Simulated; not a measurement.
# A wrong correction and its price: Mg_i in Li₆MgBr₈

A Mg interstitial, placed in a void with 6 neighbours (Mg_i) in Li₆MgBr₈ (Fm3̄m), in a supercell of 60 atoms, by PBEsol. The same total energies are turned into formation energies twice: with the image charges screened by the host's static dielectric constant, and with the electronic dielectric constant.

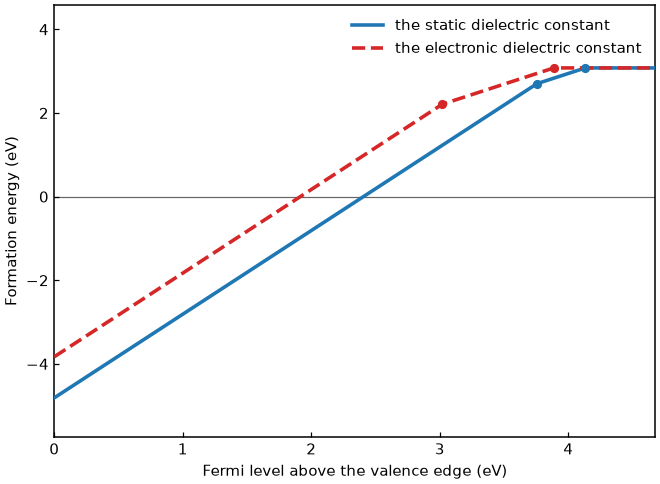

| charge state | static dielectric constant (eV) | the electronic dielectric constant (eV) | difference (eV) |
| --- | --- | --- | --- |
| +2 | −4.81 | −3.83 | 0.98 |
| +1 | −1.06 | −0.81 | 0.25 |
| 0 | 3.08 | 3.08 | 0.00 |

The ions were relaxed, so their share of the screening is missing; the state +2 shifts up by 0.98 eV, while the neutral one stays. ε(+2/+1) moves from 3.76 to 3.02 eV above the valence edge. Energies are for the Fermi level at the valence edge, with pure elements as references.

Unless a measurement is named, the values are calculated.

Measured cost of this study's runs, whether or not they are used above, all on 4 threads of Arm Neoverse V1, shared host:

| run | level | formula | atoms | charge | k-mesh | cutoff | runs | wall time |
| --- | --- | --- | --- | --- | --- | --- | --- | --- |
| relaxation of atoms | PBEsol, spin-polarised | Li24Mg5Br32 | 61 | -1 | 1×1×1 | 420 eV | 1 | 2.4 min |
| relaxation of atoms | PBEsol | Li24Mg5Br32 | 61 | 0 | 1×1×1 | 420 eV | 1 | 68 s |
| relaxation of atoms | PBEsol, spin-polarised | Li24Mg5Br32 | 61 | +1 | 1×1×1 | 420 eV | 1 | 2.4 min |
| relaxation of atoms | PBEsol | Li24Mg5Br32 | 61 | +2 | 1×1×1 | 420 eV | 1 | 58 s |
| relaxation of atoms | PBEsol | Li6MgBr8 | 60 | 0 | 1×1×1 | 420 eV | 1 | 17 s |
| SCF and bands | PBEsol | Li6MgBr8 | 15 | 0 | 5×5×5 | 420 eV | 2 | 20 to 21 s each |
| SCF and fields at the nuclei, from a saved state | PBEsol, spin-polarised | Li24Mg5Br32 | 61 | -1 | 2×2×2 | 420 eV | 1 | 4.1 min |
| SCF, from a saved state | PBEsol | Li24Mg5Br32 | 61 | 0 | 2×2×2 | 420 eV | 4 | 94 s to 1.9 min each |
| SCF and fields at the nuclei, from a saved state | PBEsol, spin-polarised | Li24Mg5Br32 | 61 | +1 | 2×2×2 | 420 eV | 1 | 4.3 min |
| SCF, from a saved state | PBEsol | Li24Mg5Br32 | 61 | +2 | 2×2×2 | 420 eV | 1 | 1.9 min |
| SCF | PBEsol | Li6MgBr8 | 60 | 0 | 2×2×2 | 420 eV | 1 | 16 s |
| place-levels (post-processing) | PBEsol | Li24Mg5Br32 | 61 | 0 | – | – | 1 | 0.58 s |
| place-levels (post-processing) (altered settings) | PBEsol | Li24Mg5Br32 | 61 | 0 | – | – | 1 | 0.53 s |

Each time is that of one step. Some steps read the files of earlier runs, which need not all be listed here.
